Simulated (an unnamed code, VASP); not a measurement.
# BN (Qingsongite): VASP beside the unnamed code

One calculation is typed for both programs; each brings its own data sets and cutoff. How far apart do they land?

Main program and level: unnamed code; plane waves, with VASP 6.6.1 beside it; single point at PBE and band structure at PBE.

## Step 1: Set-up

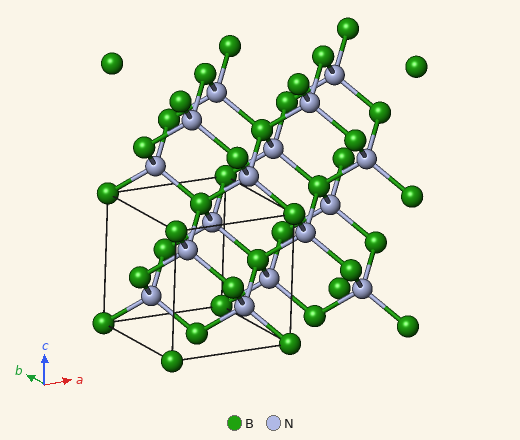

The starting structure, seen slightly off an axis (boron green, nitrogen light blue). 2×1×2 cells are drawn. This picture shows the conventional cell, with its axes. Bonds to atoms that aren't drawn are left out. Some periodic images of atoms are drawn too.

Structure file:

```xyz
2
Lattice="0.0000 1.8075 1.8075 1.8075 0.0000 1.8075 1.8075 1.8075 0.0000" Properties=species:S:1:pos:R:3 pbc="T T T"
B     0.0000    0.0000    0.0000
N     0.9038    0.9038    0.9038
```

## Step 2: VASP: single point, PBE

A single point gives forces, pressure and levels at one fixed geometry, so differences don't come from the geometry; what else differs is listed under the comparison.

Lines of VASP's logs that name or quote its potential files are left out.

File INCAR:

```
SYSTEM = BN
PREC = Accurate
ENCUT = 520
EDIFF = 1E-06
NELM = 100
ISMEAR = -1
SIGMA = 0.05
LREAL = .FALSE.
ALGO = Normal
GGA = PE
NBANDS = 10
LORBIT = 11
LWAVE = .FALSE.
LCHARG = .FALSE.
KPAR = 2
ISIF = 2
```

File POSCAR:

```
BN
1.0
    0.0000000000      1.8075000000      1.8075000000
    1.8075000000      0.0000000000      1.8075000000
    1.8075000000      1.8075000000      0.0000000000
B N
1 1
Direct
    0.0000000000      0.0000000000      0.0000000000
    0.2500000000      0.2500000000      0.2500000000
```

File KPOINTS:

```
Automatic mesh
0
Gamma
13 13 13
0 0 0
```

PAW data sets: B and N (PBE family, release 64).

On the command line:

```console
> mpirun -np 2 vasp_std
```

Numbers of over 12 decimals in the logs are rounded to 6 here.

The program printed:

```text
[banner, memory and clock lines left out]
running    2 mpi-ranks, on    1 nodes
 distrk:  each k-point on    1 cores,    2 groups
 distr:  one band on    1 cores,    1 groups

 POSCAR found type information on POSCAR B N
 POSCAR found :  2 types and       2 ions
 LDA part: xc-table for (Slater+PW92), standard interpolation
 POSCAR, INCAR and KPOINTS ok, starting setup
 FFT: planning ... GRIDC
 FFT: planning ... GRID_SOFT
 FFT: planning ... GRID
 WAVECAR not read
 entering main loop
       N       E                     dE             d eps       ncg     rms          rms(c)
DAV:   1     0.914100683008E+01    0.91410E+01   -0.50900E+03  1744   0.793E+02
DAV:   2    -0.179562481827E+02   -0.27097E+02   -0.26178E+02  2012   0.168E+02
DAV:   3    -0.184142783742E+02   -0.45803E+00   -0.45748E+00  1952   0.197E+01
DAV:   4    -0.184149006814E+02   -0.62231E-03   -0.62230E-03  1830   0.756E-01
DAV:   5    -0.184149012913E+02   -0.60991E-06   -0.60978E-06  1918   0.243E-02    0.670E+00
DAV:   6    -0.175361852976E+02    0.87872E+00   -0.30321E+00  1788   0.109E+01    0.327E+00
DAV:   7    -0.174638931665E+02    0.72292E-01   -0.10265E-01  1840   0.282E+00    0.192E+00
DAV:   8    -0.174495221713E+02    0.14371E-01   -0.37450E-02  1896   0.150E+00    0.193E-01
DAV:   9    -0.174497109510E+02   -0.18878E-03   -0.91421E-04  1786   0.271E-01    0.808E-02
DAV:  10    -0.174497922081E+02   -0.81257E-04   -0.11939E-04  1876   0.998E-02    0.148E-02
DAV:  11    -0.174497973784E+02   -0.51703E-05   -0.10188E-05  1968   0.272E-02    0.104E-02
DAV:  12    -0.174497973369E+02    0.41571E-07   -0.18785E-06  1066   0.999E-03
   1 F= -.17449797E+02 E0= -.17449797E+02  d E =-.215659E-10
```

From OUTCAR (step 2):

```text
ion  position               nearest neighbor table
   1  0.000  0.000  0.000-   2 1.57   2 1.57   2 1.57   2 1.57
   2  0.250  0.250  0.250-   1 1.57   1 1.57   1 1.57   1 1.57

  LATTYP: Found a face centered cubic cell.
 ALAT       =     3.6150000000

 Subroutine GETGRP returns: Found 24 space group operations
 (whereof 24 operations were pure point group operations)

The static configuration has the point symmetry T_d .

 Found     84 irreducible k-points:

   k-points           NKPTS =     84   k-points in BZ     NKDIM =     84   number of bands    NBANDS=     10

   dimension x,y,z NGX =    20 NGY =   20 NGZ =   20
   dimension x,y,z NGXF=    40 NGYF=   40 NGZF=   40

   ENCUT  =  520.0 eV  38.22 Ry    6.18 a.u.   4.75  4.75  4.75*2*pi/ulx,y,z

   NELECT =       8.0000    total number of electrons

 k-points in reciprocal lattice and weights: Automatic mesh
   0.00000000  0.00000000  0.00000000       0.000
   0.07692308  0.00000000  0.00000000       0.004
   0.15384615  0.00000000  0.00000000       0.004
   0.23076923  0.00000000  0.00000000       0.004
   0.30769231  0.00000000  0.00000000       0.004
   0.38461538  0.00000000  0.00000000       0.004
   0.46153846  0.00000000  0.00000000       0.004
   0.07692308  0.07692308  0.00000000       0.003
   0.15384615  0.07692308  0.00000000       0.011
[...]
-0.30769231  0.46153846  0.15384615       0.011
  -0.30769231  0.46153846  0.23076923       0.011

 average (electrostatic) potential at core
       1 -24.4738       2 -60.3942

 E-fermi :   8.3565

 k-point     1 :       0.0000    0.0000    0.0000
  band No.  band energies     occupation
      1     -12.8278      2.00000
      2       7.4029      2.00000
      3       7.4029      2.00000
      4       7.4029      2.00000
      5      16.2228      0.00000
      6      16.2228      0.00000
      7      16.2228      0.00000
      8      17.7523      0.00000
      9      32.1552      0.00000
    ...

 k-point     2 :       0.0769    0.0000    0.0000
  band No.  band energies     occupation
      1     -12.6837      2.00000
      2       6.6161      2.00000
      3       7.2476      2.00000
      4       7.2476      2.00000
      5      16.4086      0.00000
      6      16.4586      0.00000
      7      16.4586      0.00000
      8      18.2347      0.00000
      9      31.9818      0.00000
    ...

 k-point     3 :       0.1538    0.0000    0.0000
  band No.  band energies     occupation
      1     -12.2558      2.00000
      2       4.7530      2.00000
      3       6.8592      2.00000
      4       6.8592      2.00000
      5      16.7003      0.00000
      6      17.0278      0.00000
      7      17.0278      0.00000
      8      19.4212      0.00000
      9      31.4970      0.00000
    ...

  Total        0.2431283      0.2431283      0.2431283      0.0000000      0.0000000     -0.0000000
  in kB       32.9823138     32.9823138     32.9823138      0.0000000      0.0000000     -0.0000000
  external PRESSURE =      32.9823138 kB  Pullay stress =       0.0000000 kB

  energy-cutoff  :      520.00
  volume of cell :       11.81
      direct lattice vectors                 reciprocal lattice vectors
     0.000000000  1.807500000  1.807500000    -0.276625173  0.276625173  0.276625173
     1.807500000  0.000000000  1.807500000     0.276625173 -0.276625173  0.276625173
     1.807500000  1.807500000  0.000000000     0.276625173  0.276625173 -0.276625173

 POSITION                                       TOTAL-FORCE (eV/Angst)
 -----------------------------------------------------------------------------------
      0.00000      0.00000      0.00000         0.000000      0.000000      0.000000
      0.90375      0.90375      0.90375        -0.000000     -0.000000     -0.000000
 -----------------------------------------------------------------------------------
    total drift:                                0.000000      0.000000      0.000000

  FREE ENERGIE OF THE ION-ELECTRON SYSTEM (eV)
  ---------------------------------------------------
  free  energy   TOTEN  =       -17.4497973369 eV

  energy  without entropy=      -17.4497973368  energy(sigma->0) =      -17.44979734

 total charge
# of ion       s       p       d       tot
------------------------------------------
    1        0.678   1.360   0.000   2.038
    2        1.213   2.763   0.000   3.977
--------------------------------------------------
tot          1.891   4.123   0.000   6.014

[... 3 further parts left out ...]
```

The run ends at a pressure of 3.30 GPa.

## Step 3: unnamed code: single point, PBE

The unnamed code runs on its default PAW (the set named soft_2) files.

The same cell, functional, mesh and smearing now go to the unnamed code, which takes its cutoff from its data sets.

File input.yaml:

```yaml
crystal:
  lattice:
    - [0.0, 1.8075, 1.8075]
    - [1.8075, 0.0, 1.8075]
    - [1.8075, 1.8075, 0.0]
  atoms:
    - { symbol: B, position: [0.0, 0.0, 0.0] }
    - { symbol: "N", position: [0.25, 0.25, 0.25] }
hamiltonian:
  xc: pbe
  pseudopotentials: { kind: paw }
kpoints:
  mp_grid: { grid: [13, 13, 13] }
scf:
  occupations: { method: fermi_dirac, width: 0.05 }
  n_extra_bands: 4
output:
  forces: true
  stress: true
  eigenvalues: true
  write_density: true
  write_potential: true
  elf: true
  volumetric_format: npy
```

On the command line:

```console
> dft run input.yaml --threads 2 --pin off --max-ram 4608MiB --backend cpu --events-out ev --progress --plain --runs-dir out
```

The program printed:

```text
scf.n_extra_bands = 4 over 4 filled bands (N_el = 8.0): the run solves 8 bands
Engine: dft, aarch64-unknown-linux-gnu
Pseudopotentials: kind: paw
Pseudopotential: B, paw, valence charge 3, recommended cutoff 420 eV (normal), B.paw
Pseudopotential: N, paw, valence charge 5, recommended cutoff 420 eV (normal), N.paw
Functional definition: PBE
  parameter kappa = 0.804
  parameter beta = 0.066725
  exchange = pbe_x(kappa = kappa, mu = beta*pi^2/3)
  correlation = pbe_c(beta = beta)
Crystal: 2 atoms, lattice volume = 11.810 Å³
Basis set: ecut = 420 eV, 259 PW (Γ), exchange–correlation on 36×36×36 points (8 copies of the dense FFT grid, shifted against one another)
Bands: 8, of which v1, the nominal top of the filled ones, is band 4 counted from 1 (3 counted from 0)
Symmetry: 24 space group operations
Space group: F-43m (ITA 216), of the structure as read, at distance tolerance 2.3e-5 Å
k-points: 84 of 2197 (time reversal used)
Non-local potential: B, projectors of the file, l = 0: 2, l = 1: 2, l = 2: 1
Non-local potential: N, projectors of the file, l = 0: 2, l = 1: 2, l = 2: 1
PAW form: soft (Blöchl's): semilocal exchange-correlation on the pseudo side does not see the compensation charge
PAW one-centre angular grid: B, 110 points (default); XC on 64 Gauss nodes
PAW one-centre angular grid: N, 110 points (default); XC on 64 Gauss nodes
Initial density: superposition of atomic densities (neutral atoms: chi_scale 0, normalization atom), corrected by the library's trained network
Initial wavefunctions: pseudopotential atomic-orbital guess
Functional: x = pbe(κ = 0.804, μ = 0.219515), c = pbe(β = 0.066725)
SCF iter   1: F=—  HF=-542.274761 eV  |F-HF|=—  |Δ(HF+E_count)|=         —  Δρ=1.55e-3  dr2=1.41e-4  ethr=1.77e-3  ⟨swp⟩=4.4  Hψ=4268  notcnv=0
preconditioner: auto → none  [insulator: Δε(μ)=4.549 eV  Ē_g=20.012 eV  σ=0.050 eV  W_gap=1.00  n_scr=0 (ndim 8)  ℏωp=30.6 eV  f_vac=0.000  D(μ)=0.00/eV (n_scr^D=0)  ε∞_Penn≈3.3]
SCF iter   2: F=—  HF=-542.274896 eV  |F-HF|=—  |Δ(HF+E_count)|=   1.36e-4  Δρ=8.20e-4  dr2=2.22e-5  ethr=1.76e-6  ⟨swp⟩=2.0  Hψ=1679  notcnv=0
SCF iter   3: F=—  HF=-542.274944 eV  |F-HF|=—  |Δ(HF+E_count)|=   4.79e-5  Δρ=3.56e-4  dr2=5.44e-6  ethr=2.78e-7  ⟨swp⟩=2.2  Hψ=982  notcnv=0
iter 4 did not close the SCF: its close was put off for the readings that it lacked (scf_convergence_deferred on its scf_iter line)
SCF iter   4: F=-542.274958 eV  HF=-542.274958 eV  |F-HF|=1.61e-8  |Δ(HF+E_count)|=   1.40e-5  Δρ=2.45e-5  dr2=2.14e-8  ethr=6.80e-8  ⟨swp⟩=2.3  Hψ=978  notcnv=0
iter 5 did not close the SCF: its close was put off for the readings that it lacked (scf_convergence_deferred on its scf_iter line)
SCF iter   5: F=-542.274958 eV  HF=-542.274958 eV  |F-HF|=5.26e-9  |Δ(HF+E_count)|=   1.51e-8  Δρ=1.00e-5  dr2=3.05e-9  ethr=2.68e-10  ⟨swp⟩=1.6  Hψ=743  notcnv=0
SCF iter   6: F=-542.274958 eV  HF=-542.274958 eV  |F-HF|=9.55e-12  |Δ(HF+E_count)|=   5.88e-9  Δρ=9.50e-7  dr2=3.87e-11  ethr=3.81e-11  ⟨swp⟩=4.4  Hψ=3013  notcnv=0
SCF 1 converged in 6 iterations: F = -542.274958 eV  dr2 = 3.87e-11
  greatest PAW one-centre occupation: 0.787 electrons in one spin orbital (limit 2), on the N atom at site 1 (counted from 0), in its partial waves of l = 0
SCF converged after 6 iterations
Free energy (F): -542.274958 eV
Harris-Foulkes:  -542.274958 eV  (|F-HF|=9.55e-12)
Internal energy: -542.274958 eV  (E = F + TS)
E sigma→0 (E₀):  -542.274958 eV
Fermi energy:    13.444467 eV
--- Per-component energies (eV) ---
  E_band       = 26.442938
  E_kinetic    = 185.617632
  E_local      = -175.300721  (includes V_loc(G=0)·N_el)
  E_nonlocal   = 56.584017
  E_hartree    = 49.108417
  E_xc         = -93.447505
  E_vxc        = -116.231574  (∫ρ·V_xc dr)
  E_paw        = -206.452252  (= ΣΔE_a)
  E_vpaw       = -22.443342  (= ΣTr[D̂ρ^β])
  E_aug_tail   = 0.000103  (compensation charges beyond the density's cutoff)
  E_ewald      = -358.384650
  E_smearing   = -0.000000  (= −TS)
  E_closure    = 0.000000  (closes the sum)
  Σ components = -542.274958   (vs F -542.274958, Δ=0.00e0)
--- Forces (eV/Å), atoms counted from 1 ---
  atom   1  B      0.00000000     0.00000000    -0.00000000
  atom   2  N     -0.00000000     0.00000000     0.00000000
  max |Σ_I F_I| component: 5.46e-16 eV/Å
--- Stress (GPa, compression-positive) ---
        3.025356      -0.000000      -0.000000
        0.000000       3.025356       0.000000
       -0.000000       0.000000       3.025356
  P = ⅓ Tr σ = 3.0254 GPa (30.254 kbar)
--- Band table (eV; the first three rows and the last of 84) ---
  k-point 0: bands = ["-9.0521", "11.1795", "11.1795", "11.1795", "20.0104", "20.0104", "20.0104", "21.5014"]
  k-point 1: bands = ["-8.9079", "10.3940", "11.0249", "11.0249", "20.1917", "20.2458", "20.2458", "21.9885"]
  k-point 2: bands = ["-8.4799", "8.5317", "10.6372", "10.6372", "20.4767", "20.8141", "20.8141", "23.1828"]
  k-point 83: bands = ["-3.2468", "3.3521", "4.2346", "5.1343", "20.6561", "24.1910", "25.3138", "26.7150"]
```

Elapsed: 1.5 s, on 2 threads of Arm Neoverse N1, shared host; peak memory 0.24 GiB.

Reading the cycles: dr2 is the Hartree energy of the density residual (eV), the measure of convergence; HF is the Harris–Foulkes estimate of the energy, which meets the free energy F at convergence.

The run ends at a pressure of 3.03 GPa.

## Step 4: Side by side

Known differences besides the PAW data sets themselves: the cutoff is 420 eV in the unnamed code and 520 eV in VASP; VASP leaves aspherical gradient terms in its spheres out (LASPH is not set), the unnamed code keeps them. Total energies have different zeros and are not compared.

Compared:

```
              quantity  unnamed  VASP  difference
        pressure (GPa)    3.03   3.30       -0.27
gap on the k mesh (eV)   4.546  4.534      +0.012
```

The unnamed code's pressure holds a Pulay correction of 1.06 GPa; VASP's holds none.

## Step 5: VASP: band structure, PBE

Levels along a path test the potential and the projectors away from the mesh points.

INCAR, as its differences from that of step 2:

```diff
@@ -10,3 +10,3 @@
 GGA = PE
-NBANDS = 10
+NBANDS = 16
 LORBIT = 11
@@ -15,2 +15 @@
 KPAR = 2
-ISIF = 2
```

File POSCAR:

```
BN
1.0
    0.0000000000      1.8075000000      1.8075000000
    1.8075000000      0.0000000000      1.8075000000
    1.8075000000      1.8075000000      0.0000000000
B N
1 1
Direct
   -0.0200130000     -0.0259300000      0.0000140000
    0.3017560000      0.2761130000      0.2013820000
```

File KPOINTS:

```
Automatic mesh
0
Gamma
11 11 11
0 0 0
```

File KPOINTS_OPT:

```
Line mode
16
Line-mode
Reciprocal
  0.00000000   0.00000000   0.00000000 GAMMA
  0.50000000   0.00000000   0.50000000 X

  0.50000000   0.00000000   0.50000000 X
  0.50000000   0.25000000   0.75000000 W

  0.50000000   0.25000000   0.75000000 W
  0.37500000   0.37500000   0.75000000 K

  0.37500000   0.37500000   0.75000000 K
  0.00000000   0.00000000   0.00000000 GAMMA

  0.00000000   0.00000000   0.00000000 GAMMA
  0.50000000   0.50000000   0.50000000 L

  0.50000000   0.50000000   0.50000000 L
  0.62500000   0.25000000   0.62500000 U

  0.62500000   0.25000000   0.62500000 U
  0.50000000   0.25000000   0.75000000 W

  0.50000000   0.25000000   0.75000000 W
  0.50000000   0.50000000   0.50000000 L

  0.50000000   0.50000000   0.50000000 L
  0.37500000   0.37500000   0.75000000 K

  0.62500000   0.25000000   0.62500000 U
  0.50000000   0.00000000   0.50000000 X
```

On the command line:

```console
> mpirun -np 2 vasp_std
```

The program printed:

```text
[... set-up lines as in an earlier step ...]
 entering main loop
       N       E                     dE             d eps       ncg     rms          rms(c)
DAV:   1     0.136800081448E+02    0.13680E+02   -0.44944E+03 21736   0.489E+02
DAV:   2    -0.175412573099E+02   -0.31221E+02   -0.30319E+02 28752   0.138E+02
DAV:   3    -0.179961297322E+02   -0.45487E+00   -0.45470E+00 23672   0.137E+01
DAV:   4    -0.179964170272E+02   -0.28729E-03   -0.28729E-03 28320   0.397E-01
[...]
DAV:  10    -0.168558608103E+02   -0.87227E-04   -0.17263E-04 25872   0.815E-02    0.177E-02
DAV:  11    -0.168558656317E+02   -0.48214E-05   -0.83179E-06 27392   0.187E-02    0.116E-02
DAV:  12    -0.168558659496E+02   -0.31784E-06   -0.10386E-06 18392   0.574E-03
   1 F= -.16855866E+02 E0= -.16855866E+02  d E =-.485481E-10
 Start KPOINTS_OPT (optional k-point list driver)
k-point batch [1-160\160]
       N       E                     dE             ncg
DAV:   1     0.901237500602E+04   -0.56488E+05     5192
DAV:   2     0.402173810615E+04   -0.49906E+04     6792
DAV:   3     0.395038751654E+04   -0.71351E+02     6120
DAV:   4     0.395034802884E+04   -0.39488E-01     6680
DAV:   5     0.395034800760E+04   -0.21239E-04     6136
DAV:   6     0.395034800758E+04   -0.17004E-07     5352
```

(Continued in part 2 of 2.)

[Lines on the potential files, build, host, timing and source positions are cut from VASP's logs without a mark.]

[Logs are printed without paths, hosts, clocks, repeated set-up lines and the standing remarks that a program may print on its own settings, such as how far it seeks lower states.]

[Hosts, paths, dates, database ids (printed as entryN), source tags and the programs' standing remarks are cut or masked in the printed files.]
